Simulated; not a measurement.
**AsHBr₂ (singlet): relaxing a cheap start**

Where does this start of AsHBr₂ (singlet) end when it is relaxed?

Computed with an electronic-structure code, Gaussian basis. Level: RKS PBE0/def2-TZVP.

## (1) Starting geometry

4 atoms, charge 0, spin multiplicity 1.

Atoms are counted from 1 here; the program's logs count them from 0.

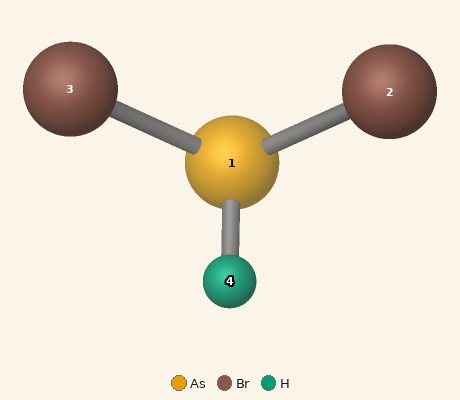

As it starts; arsenic amber, bromine brown, hydrogen teal; atoms are numbered from 1 in the order of the file.

Geometry (Å):

```tsv
atom	x (Å)	y (Å)	z (Å)
As1	-0.3267	-0.5756	-0.7517
Br2	1.7127	-0.6059	0.3548
Br3	-1.3947	1.1662	0.3482
H4	-0.9287	-1.6279	0.1423
```

The start was built by rule and, where that kept it together, relaxed with GFN2-xTB. Sticks and bond lists go by distance. No spin-orbit coupling is included. 

## (2) Relaxation

File in.yaml:

```yaml
crystal:
  periodic: [false, false, false]
  atoms:
    - {symbol: As, position_ang: [-0.326677, -0.575616, -0.751654]}
    - {symbol: Br, position_ang: [1.712686, -0.605900, 0.354771]}
    - {symbol: Br, position_ang: [-1.394665, 1.166158, 0.348219]}
    - {symbol: H, position_ang: [-0.928653, -1.627891, 0.142348]}
basis:
  gaussian: {orbitals: def2-TZVP}
hamiltonian: {xc: pbe0}
relax: {f_tol: 0.004, max_steps: 80}
```

Command:

```
$ dft run in.yaml --threads 1 --pin off --events-out ev --progress --plain --max-ram 2176MiB
```

Log:

```text
Functional definition: PBE0
  name "PBE0"
  cite "Adamo & Barone, J. Chem. Phys. 110, 6158 (1999) doi:10.1063/1.478522"
  cite "Perdew, Burke & Ernzerhof, Phys. Rev. Lett. 77, 3865 (1996) doi:10.1103/PhysRevLett.77.3865"
  parent pbe
  parameter a = 0.25
  parameter kappa = 0.804
  parameter beta = 0.06672455060314922
  exchange = (1 - a)*pbe_x(kappa = kappa, mu = beta*pi^2/3) + a*exact_x
  correlation = pbe_c(beta = beta)
1076 factors; integrals over basis functions are off by at most 2.8e-4 eV
mean field evaluation 1: about -200927.7694 eV, gradient 1.6e1 eV
mean field evaluation 2: about -200927.4301 eV, gradient 2.0e1 eV
mean field evaluation 4: about -200928.2259 eV, gradient 5.3e-1 eV
mean field evaluation 8: about -200928.2906 eV, gradient 9.0e-2 eV
mean field evaluation 16: about -200928.2906 eV, gradient 4.2e-5 eV
mean field -200928.29061391 eV, -7383.9784859741 hartree, gradient 4.2e-5 eV, S^2 0.000000; 0 other end points of the search recorded, 0 dependent functions left out
the calculation of the forces begins
reference -200928.29063797 eV, -7383.9784868585 hartree; 52, 52 occupied and 98, 98 virtual orbitals, 1076 factors
relax step   1: F+E_penalty+E_count = -200928.29061391 eV  Δ(F+E_penalty+E_count) = +0.000e0 eV  max|allowed force component| = 4.070e-1 eV/Å  Δτ_max = 0.0000 Å  (29 SCF iters, accepted)
these checks for a lower state are left out or cut short: starts, cluster_reference, orbital_swaps, neighbouring_geometries, increment
1076 factors; integrals over basis functions are off by at most 2.9e-4 eV
mean field -200928.29961295 eV, -7383.9788166830 hartree, gradient 2.1e-5 eV, S^2 0.000000; 0 other end points of the search recorded, 0 dependent functions left out
the calculation of the forces begins
reference -200928.29963715 eV, -7383.9788175720 hartree; 52, 52 occupied and 98, 98 virtual orbitals, 1076 factors
relax step   2: F+E_penalty+E_count = -200928.29961295 eV  Δ(F+E_penalty+E_count) = -8.999e-3 eV  max|allowed force component| = 7.717e-2 eV/Å  Δτ_max = 0.0475 Å  (34 SCF iters, accepted)
these checks for a lower state are left out or cut short: starts, cluster_reference, orbital_swaps, neighbouring_geometries, increment
1076 factors; integrals over basis functions are off by at most 2.9e-4 eV
mean field evaluation 32: about -200928.3010 eV, gradient 2.2e-5 eV
mean field -200928.30099564 eV, -7383.9788674958 hartree, gradient 2.2e-5 eV, S^2 0.000000; 0 other end points of the search recorded, 0 dependent functions left out
the calculation of the forces begins
reference -200928.30101979 eV, -7383.9788683833 hartree; 52, 52 occupied and 98, 98 virtual orbitals, 1076 factors
relax step   3: F+E_penalty+E_count = -200928.30099564 eV  Δ(F+E_penalty+E_count) = -1.383e-3 eV  max|allowed force component| = 2.499e-2 eV/Å  Δτ_max = 0.0151 Å  (33 SCF iters, accepted)
these checks for a lower state are left out or cut short: starts, cluster_reference, orbital_swaps, neighbouring_geometries, increment
1076 factors; integrals over basis functions are off by at most 2.9e-4 eV
mean field -200928.30105868 eV, -7383.9788698125 hartree, gradient 2.2e-5 eV, S^2 0.000000; 0 other end points of the search recorded, 0 dependent functions left out
the calculation of the forces begins
reference -200928.30108284 eV, -7383.9788707003 hartree; 52, 52 occupied and 98, 98 virtual orbitals, 1076 factors
relax step   4: F+E_penalty+E_count = -200928.30105868 eV  Δ(F+E_penalty+E_count) = -6.304e-5 eV  max|allowed force component| = 2.817e-3 eV/Å  Δτ_max = 0.0036 Å  (26 SCF iters, accepted)
1076 factors; integrals over basis functions are off by at most 2.9e-4 eV
mean field -200928.30105868 eV, -7383.9788698125 hartree, gradient 2.2e-5 eV, S^2 0.000000; 1 other end points of the search recorded, 0 dependent functions left out
the calculation of the forces begins
reference -200928.30108284 eV, -7383.9788707003 hartree; 52, 52 occupied and 98, 98 virtual orbitals, 1076 factors
Total energy: -200928.30108284 eV, -7383.9788707003 hartree
Atom 0 at    -0.320678    -0.565101    -0.752749 Å, force     0.001607     0.002817    -0.000218 eV/Å
Atom 1 at     1.739233    -0.622944     0.352389 Å, force    -0.000489     0.000234    -0.000607 eV/Å
Atom 2 at    -1.422844     1.180323     0.345722 Å, force     0.000452    -0.000303    -0.000605 eV/Å
Atom 3 at    -0.933021    -1.635528     0.148322 Å, force    -0.001570    -0.002748     0.001430 eV/Å
Dipole moment:    -0.140989    -0.247903    -0.182435 e Å
```

It took 39 s on 1 thread of Intel Xeon Platinum 8488C, shared host; peak memory 0.4 GiB.

The steps of the relaxation:

```tsv
step	energy from step 1 (eV)	largest force component (eV/Å)
1	0.0000	0.4070
2	-0.0090	0.0772
3	-0.0104	0.0250
4	-0.0104	0.0028
```

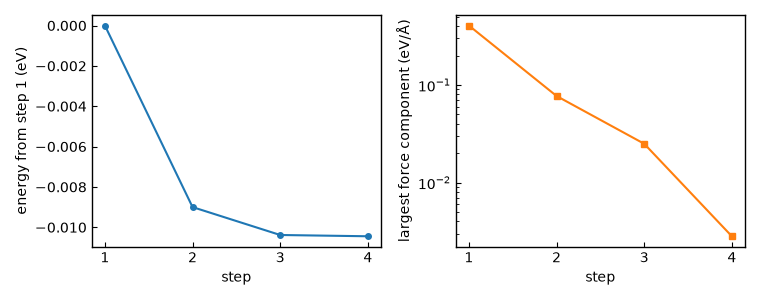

Energy and force, step by step.

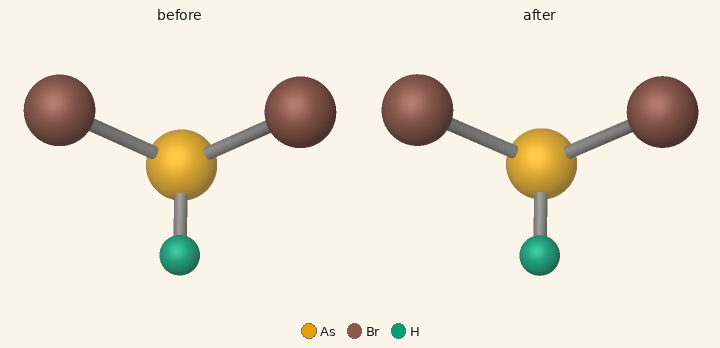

The geometry before (left) and after (right).

Bond lengths before and after, largest changes first:

```tsv
bond	before (Å)	after (Å)	change (Å)
As1–H4	1.506	1.527	+0.021
As1–Br3	2.320	2.338	+0.018
As1–Br2	2.320	2.338	+0.018
```

Mulliken charges at the end point, from the report:

```tsv
atom	value (e)
As1	0.35
Br2	-0.22
Br3	-0.22
H4	0.10
```

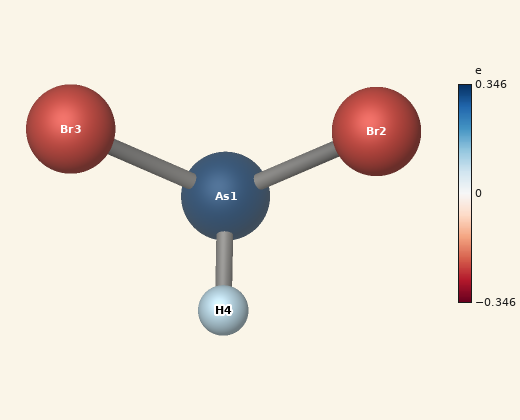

Mulliken charges at the end point, from the report, as colours on the atoms.

At the end: Bond lengths: As1–Br2 2.338 Å, As1–Br3 2.338 Å, As1–H4 1.527 Å. Angles: Br2–As1–Br3 102.2°, Br2–As1–H4 93.3°, Br3–As1–H4 93.3°.

## (3) Outcome

| quantity | value |
| --- | --- |
| steps | 4 |
| energy gained | 0.010 eV |
| shift from the start (rms) | 0.024 Å |
| total energy | -200928.3011 eV |
| dipole moment | 1.63 D |

**Reading.** The bonds of the start are those of the end. As1–H4 went from 1.506 to 1.527 Å. No vibrations were run, so this is a stationary point, not a proven minimum, and this spin need not be the ground state's.
